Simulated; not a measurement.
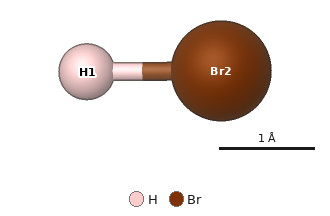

Fig. 1: The input geometry (ball-and-stick view, seen on its broad side; atoms are numbered from 1 in the order of the input). Bond lengths as drawn: Br–H 1.42 Å.

# Geometry relaxation, with input and output: HBr

- system: HBr
- method: RKS PBE0-D4/def2-TZVP

Figures and captions count atoms from 1; the log counts them from 0 in places.

**Input**
```yaml
crystal:
  periodic: [false, false, false]
  atoms:
    - {symbol: H, position_ang: [1.816949, 1.000747, 1.456712]}
    - {symbol: Br, position_ang: [0.936261, 0.268446, 2.297623]}
basis:
  gaussian: {orbitals: def2-TZVP}
hamiltonian: {xc: pbe0, dispersion: d4}
relax: {f_tol: 0.005, max_steps: 200}
```

Launched with:
```bash
dft run in.yaml --threads 8 --pin off --events-out ev --progress --plain --max-ram 19148MiB
```

**What the program printed**
```
Functional definition: PBE0
  name "PBE0"
  cite "Adamo & Barone, J. Chem. Phys. 110, 6158 (1999) doi:10.1063/1.478522"
  cite "Perdew, Burke & Ernzerhof, Phys. Rev. Lett. 77, 3865 (1996) doi:10.1103/PhysRevLett.77.3865"
  parent pbe
  parameter a = 0.25
  parameter kappa = 0.804
  parameter beta = 0.06672455060314922
  exchange = (1 - a)*pbe_x(kappa = kappa, mu = beta*pi^2/3) + a*exact_x
  correlation = pbe_c(beta = beta)
457 factors; their error is unknown
mean field evaluation 1: about -70054.0305 eV, gradient 6.5e0 eV
mean field evaluation 2: about -70054.0955 eV, gradient 3.5e0 eV
mean field evaluation 4: about -70054.1316 eV, gradient 7.0e-2 eV
mean field evaluation 8: about -70054.5728 eV, gradient 8.0e-3 eV
mean field -70054.57278026 eV, -2574.4580649795 hartree, gradient 2.1e-5 eV, S^2 0.000000; 0 other end points of the search recorded, 0 dependent functions left out
the calculation of the forces begins
reference -70054.57279753 eV, -2574.4580656144 hartree; 18, 18 occupied and 36, 36 virtual orbitals, 457 factors
relax step   1: F+E_penalty+E_count = -70054.57829970 eV  Δ(F+E_penalty+E_count) = +0.000e0 eV  max|allowed force component| = 5.963e-3 eV/Å  Δτ_max = 0.0000 Å  (23 SCF iters, accepted)
these checks for a lower state are left out or cut short: starts, cluster_reference, orbital_swaps, neighbouring_geometries, increment
457 factors; their error is unknown
mean field evaluation 16: about -70054.1322 eV, gradient 1.2e-4 eV
mean field -70054.57278208 eV, -2574.4580650464 hartree, gradient 9.1e-6 eV, S^2 0.000000; 0 other end points of the search recorded, 0 dependent functions left out
the calculation of the forces begins
reference -70054.57279935 eV, -2574.4580656813 hartree; 18, 18 occupied and 36, 36 virtual orbitals, 457 factors
relax step   2: F+E_penalty+E_count = -70054.57830142 eV  Δ(F+E_penalty+E_count) = -1.720e-6 eV  max|allowed force component| = 1.087e-3 eV/Å  Δτ_max = 0.0002 Å  (29 SCF iters, accepted)
457 factors; their error is unknown
mean field evaluation 32: about -70054.1299 eV, gradient 1.6e0 eV
mean field -70054.57278208 eV, -2574.4580650464 hartree, gradient 9.1e-6 eV, S^2 0.000000; 1 other end points of the search recorded, 0 dependent functions left out
the calculation of the forces begins
reference -70054.57279935 eV, -2574.4580656813 hartree; 18, 18 occupied and 36, 36 virtual orbitals, 457 factors
Total energy: -70054.57831870 eV, -2574.4582685134 hartree
Atom 0 at     1.816855     1.000669     1.456801 Å, force    -0.001087    -0.000904     0.001038 eV/Å
Atom 1 at     0.936355     0.268524     2.297534 Å, force     0.001087     0.000904    -0.001038 eV/Å
Dipole moment:     0.122936     0.102222    -0.117383 e Å
```

**Trajectory as extended XYZ (Å, eV, eV/Å), 2 frames, from step=1 to step=2**
```
2
Properties=species:S:1:pos:R:3:forces:R:3 step=1 energy=-70054.57830
H     1.8169    1.0007    1.4567   -0.0060  -0.0050   0.0057
Br    0.9363    0.2684    2.2976    0.0060   0.0050  -0.0057
2
Properties=species:S:1:pos:R:3:forces:R:3 step=2 energy=-70054.57830
H     1.8169    1.0007    1.4568   -0.0011  -0.0009   0.0010
Br    0.9364    0.2685    2.2975    0.0011   0.0009  -0.0010
```

**Results in brief**

| quantity | value |
| --- | --- |
| outcome | converged |
| total energy | −70054.5783 eV |
| mean-field energy | −70054.5728 eV |
| dispersion energy | −0.0055 eV |
| SCF solution under orbital rotations | stable |
| largest force (length of the vector) at the end | 0.002 eV/Å |
| dipole moment | 0.95 D |
| hardware | 8 threads of Arm Neoverse V1, 23 GiB of memory available, shared host |
| wall time | 0.55 s (CPU time 2.4 s) |
| peak memory | 0.53 GiB |
